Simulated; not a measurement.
# CaHg(100) (Pm-3m bulk, the cell from a database of computed structures, not from a measurement, 7 atomic planes (those closer than 0.6 Å count as one), 11 Å, Hg-terminated, slab composition Hg4Ca3): simulated STM

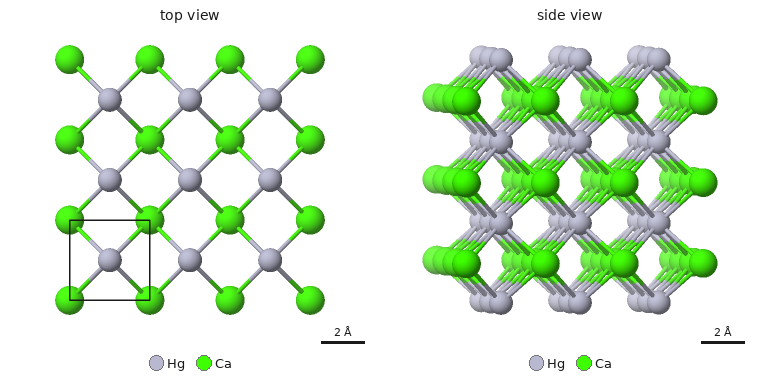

The relaxed structure from above and from the side.

The calculation used an electronic-structure code, DFT PBE, scalar-relativistic, plane waves, PAW. Cutoff 420 eV, 13 × 13 k-points, Gaussian smearing 0.1 eV, dipole correction. The slab is a cut without reconstruction beyond its cell, at the source's lattice constants, with its lower half held fixed and the rest relaxed. No spin polarisation. Spin–orbit coupling is left out; with Hg it can shift levels and gaps. The run warns that the functional's potential is rough in the thin density of the vacuum, where the tip is; weak contrasts and barriers may feel it.

Model: Tersoff–Hamann, s-wave tip, no tip–sample forces. Bias windows are sharp sums over the levels of the k mesh.

```yaml
crystal:
  lattice:
    - [3.75465, 0.00000, 0.00000]
    - [0.00000, 3.75465, 0.00000]
    - [0.00000, 0.00000, 28.26396]
  atoms:
    - { symbol: Hg, position: [0.50000, 0.50000, 0.30074] }
    - { symbol: Ca, position: [0.00000, 0.00000, 0.36716] }
    - { symbol: Hg, position: [0.50000, 0.50000, 0.43358] }
    - { symbol: Ca, position: [0.00000, 0.00000, 0.50204] }
    - { symbol: Hg, position: [0.50000, 0.50000, 0.56914] }
    - { symbol: Ca, position: [0.00000, 0.00000, 0.63867] }
    - { symbol: Hg, position: [0.50000, 0.50000, 0.70671] }
```

The last single point, restarted from the relaxation's density, took 2.3 min on 1 thread of Arm Neoverse V1 (shared host), peak memory 0.8 GiB.

### 1. One image

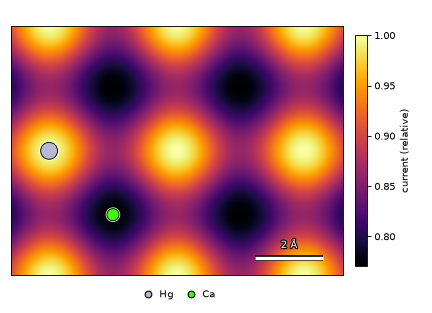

Constant-height image 4.0 Å above the topmost atom of this surface, sample bias −1.00 V. The atoms seen from above are drawn over one corner (deeper ones smaller).

What lies under the maxima and minima of this image?

Answer. The brightest spots lie over the top Hg atoms; the darkest points are over the sites above the Ca atoms 1.9 Å below the top plane. The brightest point carries 1.3 times the current of the darkest.

### 2. Approach curves

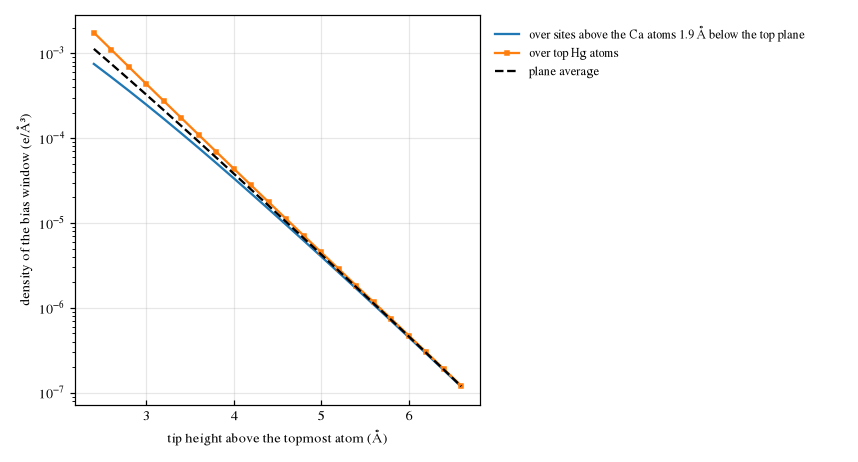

Approach curves over this surface at a sample bias of −1.00 V.

Estimate the decay constant and the apparent barrier, and compare with the vacuum level, which the run puts 3.94 eV above zero bias.

Answer. Near 4 Å the plane average falls as exp(−2.17 z/Å), a factor of 8.8 per ångström, which gives an apparent barrier of 4.5 eV (0.952 eV Å² times the slope squared). The apparent barrier is above 3.94 eV. At 4 Å the 0.25 eV of states nearest the highest filled state carry 42 % of the density.

### 3. States by depth

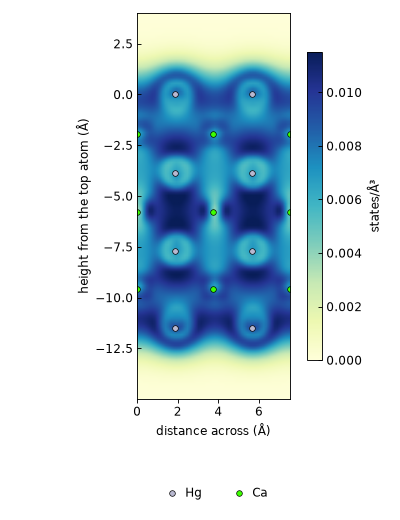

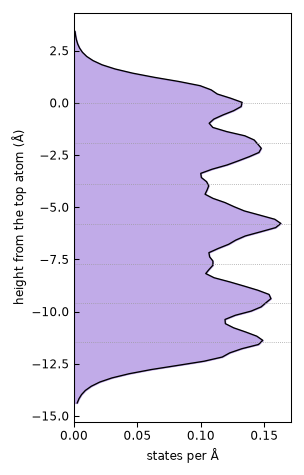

Density of all states between −0.25 and 0.00 eV (zero: the Fermi level) of this surface: side view, averaged along the second cell vector, and the full density summed over planes, the part near the nuclei included (dotted lines mark the atomic planes).

The first picture shows the smooth PAW orbitals' density alone; the shares below count all of it.

How is this energy window spread over the atomic planes?

Answer. The window holds 1.8 states per cell. Shares by plane (space cut midway between planes), top to bottom: Hg 15 %, Ca 15 %, Hg 11 %, Ca 15 %, Hg 12 %, Ca 14 %, Hg 17 %; the outer planes' shares include the vacuum, and density in a gap between layers is shared out between the planes on either side.
